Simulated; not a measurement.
## SrLaAlO4 (I4mm): phonons and vibrational spectra

Aim: the vibrations of SrLaAlO4 (I4mm), their spectra, and whether the structure is stable.

Main program and level: unnamed code; DFT PBEsol, scalar-relativistic, plane waves, PAW; PAW set soft_1.

**1. Starting point**

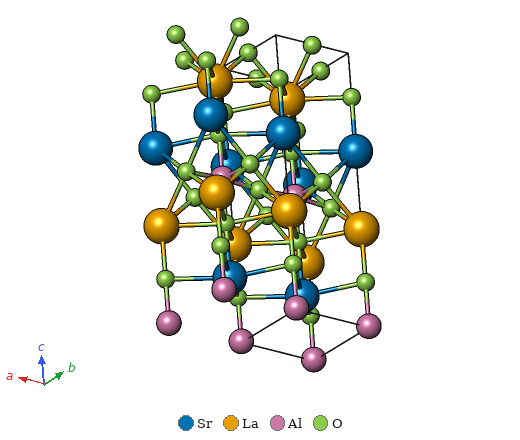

The cell as given, from a free direction (strontium blue, lanthanum orange, aluminium pink, oxygen green). 2×1×1 cells are drawn. This picture shows the conventional cell, with its axes. Some periodic images of atoms are drawn too.

**2. Bringing the structure to rest**

Harmonic phonons are second derivatives at a point where the forces vanish, and they are wanted at zero stress, so atoms and cell are relaxed first.

File input.yaml:

```yaml
crystal:
  lattice:
    - [-1.900861, 1.900861, 6.286267]
    - [1.900861, -1.900861, 6.286267]
    - [1.900861, 1.900861, -6.286267]
  atoms:
    - { symbol: Sr, position: [0.642178, 0.642178, 0.0] }
    - { symbol: La, position: [0.358092, 0.358092, 0.0] }
    - { symbol: Al, position: [0.004376, 0.004376, 0.0] }
    - { symbol: O, position: [0.8394, 0.8394, 0.0] }
    - { symbol: O, position: [0.164277, 0.164277, 0.0] }
    - { symbol: O, position: [0.995839, 0.495839, 0.5] }
    - { symbol: O, position: [0.495839, 0.995839, 0.5] }
kpoints:
  mp_grid: { grid: [8, 8, 8] }
hamiltonian:
  xc: pbesol
  pseudopotentials: { kind: paw, paw: { folder: soft_1 }, xc_functional: pbe }
scf:
  occupations: { method: gaussian, width: 0.02 }
output:
  forces: true
  stress: true
  eigenvalues: true
  write_density: true
  write_potential: true
  elf: true
  volumetric_format: npy
relax:
  adjacent_minimum: "off"
  f_tol: 0.005
  max_steps: 80
  cell: { stress_tol: 0.05 }
```

Run with:

```bash
> dft run input.yaml --threads 4 --pin off --max-ram 15360MiB --backend cpu --events-out ev --progress --plain --runs-dir out
```

Numbers of over 12 decimals in the logs are rounded to 6 here.

Output:

```text
basis.fft_grid_basis auto: the FFT boxes are laid along the combinations [[1, -1, 0], [0, 1, 0], [1, 0, 1]] of the cell's own vectors, 5.376, 6.837 and 3.802 Å long. The dense box has 36×48×27 points. Along the cell's own vectors, as sized, it would have 48×48×48, 2.37 times as many. Of the 8 symmetry operations that the crystal satisfies within crystal.symmetry.tolerance (time reversal apart; of a slab, those that k [...]
Engine: dft, x86_64-unknown-linux-gnu
Pseudopotentials: kind: paw
Pseudopotential: Sr, paw, valence charge 10, recommended cutoff 420 eV (normal), soft_1/Sr.paw
Pseudopotential: La, paw, valence charge 11, recommended cutoff 420 eV (normal), soft_1/La.paw
Pseudopotential: Al, paw, valence charge 3, recommended cutoff 420 eV (normal), soft_1/Al.paw
Pseudopotential: O, paw, valence charge 6, recommended cutoff 420 eV (normal), soft_1/O.paw
Functional definition: PBEsol
  exchange = pbesol_x
  correlation = pbesol_c
Crystal: 7 atoms, lattice volume = 90.856 Å³
Basis set: ecut = 420 eV, 1777 PW (Γ), FFT grids on a1−a2, a2, a1+a3, exchange–correlation on 72×96×54 points (8 copies of the dense FFT grid, shifted against one another)
Bands: 31, of which v1, the nominal top of the filled ones, is band 24 counted from 1 (23 counted from 0)
Symmetry: 8 space group operations
Space group: I4mm (ITA 107), of the structure as read, at distance tolerance 4.5e-5 Å
k-points: 59 of 512 (time reversal used)
Non-local potential: Sr, projectors of the file, l = 0: 3, l = 1: 2, l = 2: 2
Non-local potential: La, projectors of the file, l = 0: 3, l = 1: 2, l = 2: 2, l = 3: 3
Non-local potential: Al, projectors of the file, l = 0: 2, l = 1: 2, l = 2: 1
Non-local potential: O, projectors of the file, l = 0: 2, l = 1: 2, l = 2: 1
PAW form: soft (Blöchl's): semilocal exchange-correlation on the pseudo side does not see the compensation charge
PAW frozen core: Sr, regenerated for the run's functional, and the local potential with it (the file was generated under x = pbe(κ = 0.804, μ = 0.219515), c = pbe(β = 0.066725))
[...]
SCF iter   3: F=—  HF=-12434.118429 eV  |F-HF|=—  |Δ(HF+E_count)|=  5.64e-10  Δρ=2.35e-6  dr2=1.95e-9  ethr=2.12e-11  ⟨swp⟩=2.0  Hψ=2422  notcnv=0
SCF iter   4: F=—  HF=-12434.118429 eV  |F-HF|=—  |Δ(HF+E_count)|=  5.22e-10  Δρ=5.65e-7  dr2=2.07e-10  ethr=4.07e-12  ⟨swp⟩=2.0  Hψ=2549  notcnv=0
SCF iter   5: F=—  HF=-12434.118429 eV  |F-HF|=—  |Δ(HF+E_count)|=  1.82e-11  Δρ=3.05e-7  dr2=7.73e-11  ethr=1.00e-12  ⟨swp⟩=8.1  Hψ=10555  notcnv=0
SCF iter   6: F=-12434.118429 eV  HF=-12434.118429 eV  |F-HF|=1.82e-12  |Δ(HF+E_count)|=  9.09e-12  Δρ=1.33e-7  dr2=1.23e-11  ethr=1.00e-12  ⟨swp⟩=6.9  Hψ=8569  notcnv=0
SCF 13 converged in 6 iterations: F = -12434.118429 eV  dr2 = 1.23e-11
relax step  13: F+E_penalty+E_count = -12434.11842900 eV  Δ(F+E_penalty+E_count) = +1.699e-4 eV  max|allowed force component| = 8.819e-4 eV/Å  Δτ_max = 0.0000 Å  P = -0.002 GPa  Ω = 87.418 Å³  stress off target by 1.93e-3 GPa  SCF on the basis re-selected at this cell (its energy is not comparable with the rows above)  (6 SCF iters)
basis re-selected at this cell: Δ(F+E_penalty+E_count) = +1.699e-4 eV, ΔP = -0.002 GPa vs the last step (what re-selecting the basis moved, of the pressure what is left beyond the Pulay correction that the steps carried, after the strain that the cell walked since its last selection, with what the two solves' SCF thresholds leave and, on support functions, any second-order correction that the steps lacked; it is no m [...]
SCF converged after 6 iterations
Free energy (F): -12434.118429 eV
Harris-Foulkes:  -12434.118429 eV  (|F-HF|=1.82e-12)
Internal energy: -12434.118429 eV  (E = F + TS)
E sigma→0 (E₀):  -12434.118429 eV
Fermi energy:    11.513642 eV
--- Per-component energies (eV) ---
  E_band       = 10.921057
  E_kinetic    = 1129.772166
  E_local      = -1965.511316  (includes V_loc(G=0)·N_el)
  E_nonlocal   = 542.872116
  E_hartree    = 650.622744
  E_xc         = -643.869636
  E_vxc        = -703.058996  (∫ρ·V_xc dr)
  E_paw        = -9053.669884  (= ΣΔE_a)
  E_vpaw       = -294.401520  (= ΣTr[D̂ρ^β])
  E_aug_tail   = 0.003066  (compensation charges beyond the density's cutoff)
  E_ewald      = -3094.801360
  E_core_change = 0.463675  (= ΣΔE_core)
  E_smearing   = -0.000000  (= −TS)
  E_closure    = -0.000000  (closes the sum)
  Σ components = -12434.118429   (vs F -12434.118429, Δ=0.00e0)
--- Forces (eV/Å), atoms counted from 1 ---
  atom   1  Sr     0.00000000     0.00000000     0.00088217
  atom   2  La    -0.00000000    -0.00000000    -0.00049511
  atom   3  Al    -0.00000000     0.00000000    -0.00009266
  atom   4  O      0.00000000     0.00000000    -0.00040430
  atom   5  O     -0.00000000     0.00000000    -0.00039956
  atom   6  O      0.00000000    -0.00000000     0.00025583
  atom   7  O     -0.00000000     0.00000000     0.00025583
  max |Σ_I F_I| component: 2.20e-6 eV/Å
--- Stress (GPa, compression-positive) ---
       -0.001594      -0.000000       0.000000
       -0.000000      -0.001594       0.000000
        0.000000      -0.000000      -0.001925
  P = ⅓ Tr σ = -0.0017 GPa (-0.017 kbar)
--- Band table (eV; the first three rows and the last of 59) ---
  k-point 0: bands = [... 20 lower, 9.1810, 9.7108, 9.7108, 9.8123, 13.5635, 14.7603, 14.9153, 15.1320, ... 3 higher]
  k-point 1: bands = [... 20 lower, 9.0209, 9.1672, 9.6962, 9.9494, 13.7124, 14.8547, 14.9101, 15.0724, ... 3 higher]
  k-point 2: bands = [... 20 lower, 8.8337, 9.1029, 9.6833, 9.8718, 14.2115, 14.8165, 14.9038, 14.9732, ... 3 higher]
  k-point 58: bands = [... 20 lower, 9.1797, 9.1797, 9.8002, 9.8002, 13.0178, 14.6871, 14.8978, 15.1084, ... 3 higher]
--- Relaxed structure (11 steps of the walk, 10 accepted, 2 SCFs on fresh bases) ---
  F+E_penalty+E_count = -12434.11842900 eV   max|allowed force component| = 8.819e-4 eV/Å   (the final SCF, on the basis selected at the relaxed cell)
  cell:  # Å, volume = 87.4182 Å³
    - [-1.876443, 1.876443, 6.206848]
    - [1.876443, -1.876443, 6.206848]
    - [1.876443, 1.876443, -6.206848]
  atoms:
    - { symbol: Sr, position: [0.642206, 0.642206, 0] }
    - { symbol: La, position: [0.358214, 0.358214, 0] }
    - { symbol: Al, position: [0.00505021, 0.00505021, 0] }
    - { symbol: O, position: [0.838839, 0.838839, 0] }
    - { symbol: O, position: [0.163900, 0.163900, 0] }
    - { symbol: O, position: [0.995896, 0.495896, 0.500000] }
    - { symbol: O, position: [0.495896, 0.995896, 0.500000] }
```

Elapsed: 22 s, on 4 threads of AMD EPYC 9R45, shared host; peak memory 0.56 GiB; 84 s of CPU time.

Relaxation path:

```tsv
step	energy less that of the first step (eV)	largest force component (eV/Å)	pressure (GPa)	volume (Å³)
1	0.0000	0.1618	-5.78	90.86
2	-0.0064	1.0244	2.18	86.60
3	-0.0663	0.1899	-0.77	87.90
4	-0.0698	0.0568	0.05	87.48
5	-0.0702	0.0375	0.03	87.47
6	-0.0703	0.0344	-0.01	87.48
7	-0.0703	0.0162	-0.01	87.50
8	-0.0704	0.0090	0.00	87.49
9	-0.0704	0.0008	0.00	87.49
10	-0.0645	0.0010	-0.13	87.49
11	-0.0647	0.0046	0.06	87.39
12	-0.0647	0.0009	0.00	87.42
13*	-0.0645	0.0009	0.00	87.42
```

Relaxation steps marked * repeat the geometry before them on a plane-wave basis chosen anew for their cell, so energy and pressure can jump there. The log counts 2 steps on a newly chosen plane-wave basis, not all of them marked here; energy and pressure can jump at such steps. Relaxation step 2 was tried and not accepted.

Forces are held to the 8 operations that the run works with; a distortion that breaks them can't arise in this run.

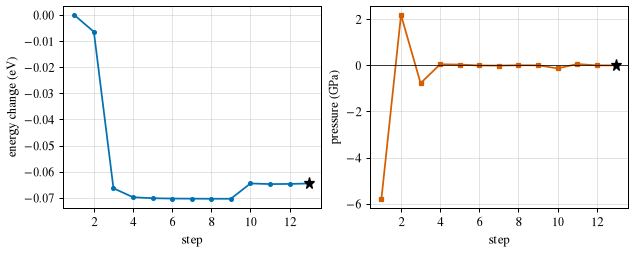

Energy and pressure along the relaxation. Stars mark steps on a basis chosen anew.

```tsv
conventional cell, symmetrised	before	after	change
a (Å)	3.802	3.753	-1.3 %
b (Å)	3.802	3.753	-1.3 %
c (Å)	12.573	12.414	-1.3 %
volume (Å³/atom)	12.98	12.49	-3.8 %
```

Numbers from this step:

```yaml
pressure: -0.001705 GPa
gap_on_the_k_mesh: 3.009 eV
volume_per_atom: 12.49 Å³
direct_gap_on_mesh: 3.218 eV
```

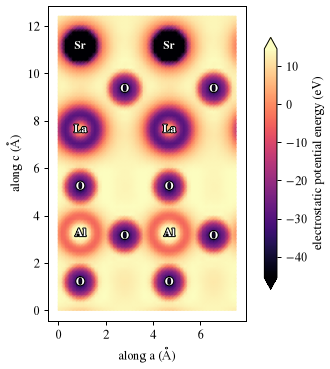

Electrostatic potential energy in the ac plane of the conventional cell at fractional y = 0.000, with atoms of Sr and La and Al and O within 0.2 Å of it. With pseudopotentials it is smooth inside the atoms' cores, unlike the true potential. The map starts off the cell's origin, so that atoms lie inside it.

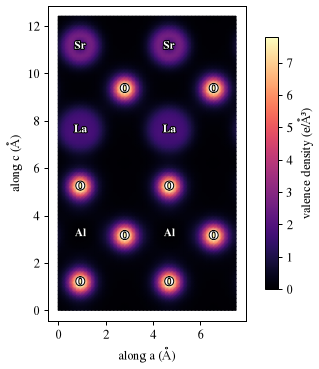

Valence density in the ac plane of the conventional cell at fractional y = 0.000, with atoms of Sr and La and Al and O within 0.2 Å of it. It is the smooth field of the valence electrons, not physical close to the nuclei. The map starts off the cell's origin, so that atoms lie inside it.

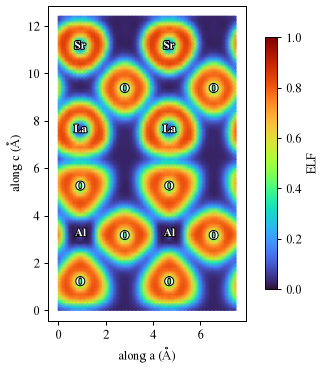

ELF in the ac plane of the conventional cell at fractional y = 0.000, with atoms of Sr and La and Al and O within 0.2 Å of it. It is the smooth field of the valence electrons, not physical close to the nuclei. The map starts off the cell's origin, so that atoms lie inside it.

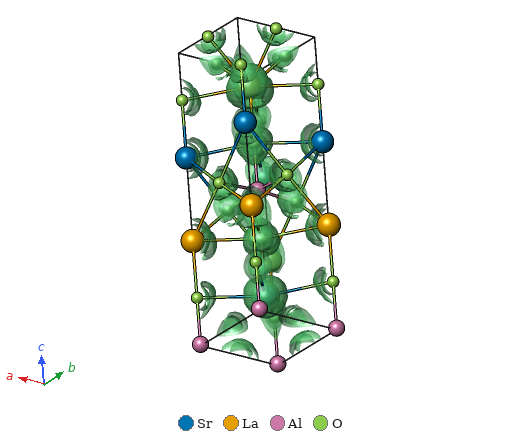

Surface of ELF = 0.78.

In this step the volume went from 12.98 to 12.49 Å³/atom.

**3. Relaxing to small forces for the phonons**

Phonons need a cell at rest on their own settings, so the relaxation is repeated with tight tolerances on forces and stress, using the mesh and the filling of the phonon run that follows.

File input.yaml:

```yaml
crystal:
  lattice:
    - [-1.876443433, 1.876443433, 6.2068483731]
    - [1.876443433, -1.876443433, 6.2068483731]
    - [1.876443433, 1.876443433, -6.2068483731]
  atoms:
    - { symbol: Sr, position: [0.642206021, 0.642206021, 0.0] }
    - { symbol: La, position: [0.3582135564, 0.3582135564, 0.0] }
    - { symbol: Al, position: [0.0050502053, 0.0050502053, 0.0] }
    - { symbol: O, position: [0.8388386538, 0.8388386538, 0.0] }
    - { symbol: O, position: [0.1638996136, 0.1638996136, 0.0] }
    - { symbol: O, position: [0.995896475, 0.495896475, 0.5] }
    - { symbol: O, position: [0.495896475, 0.995896475, 0.5] }
kpoints:
  mp_grid: { grid: [8, 8, 8] }
hamiltonian:
  xc: pbesol
  pseudopotentials: { kind: paw, paw: { folder: soft_1 }, xc_functional: pbe }
scf:
  occupations: { method: fixed }
output:
  forces: true
  stress: true
  eigenvalues: true
relax:
  adjacent_minimum: "off"
  f_tol: 0.001
  max_steps: 60
  cell: { stress_tol: 0.01 }
```

Output:

```text
[...]
Crystal: 7 atoms, lattice volume = 87.418 Å³
Basis set: ecut = 420 eV, 1697 PW (Γ), FFT grids on a1+a3, a2+a3, a3, exchange–correlation on 54×54×96 points (8 copies of the dense FFT grid, shifted against one another)
Bands: 31, of which v1, the nominal top of the filled ones, is band 24 counted from 1 (23 counted from 0)
Symmetry: 8 space group operations
[...]
- [1.876443433, 1.876443433, -6.2068483731]
  atoms:
    - { symbol: Sr, position: [0.642206, 0.642206, 0.0] }
    - { symbol: La, position: [0.358214, 0.358214, 0.0] }
    - { symbol: Al, position: [0.00505021, 0.00505021, 0.0] }
    - { symbol: O, position: [0.838839, 0.838839, 0.0] }
    - { symbol: O, position: [0.163900, 0.163900, 0.0] }
    - { symbol: O, position: [0.995896475, 0.495896475, 0.5] }
    - { symbol: O, position: [0.495896475, 0.995896475, 0.5] }
[key lines of the parts left out:]
SCF converged after 8 iterations
Free energy (F): -12434.118429 eV
Fermi energy:    10.009256 eV
P = ⅓ Tr σ = -0.0017 GPa (-0.017 kbar)
```

It took 3.4 s on 4 threads; peak memory 0.54 GiB; 13 s of CPU time.

Little changed from the start: no atom moved by 0.005 Å and no cell edge by 0.1 %.

Numbers from this step:

* pressure: -0.001709 GPa

The largest force component left is 0.89 meV/Å and the pressure is -0.002 GPa, within the tolerances set. The cell now holds 12.49 Å³/atom.

(Part 1 of 2 ends here.)

[Logs are printed without paths, hosts, clocks, repeated set-up lines and the standing remarks that a program may print on its own settings, such as how far it seeks lower states.]

[Hosts, paths, dates, database ids (printed as entryN), source tags and the programs' standing remarks are cut or masked in the printed files.]
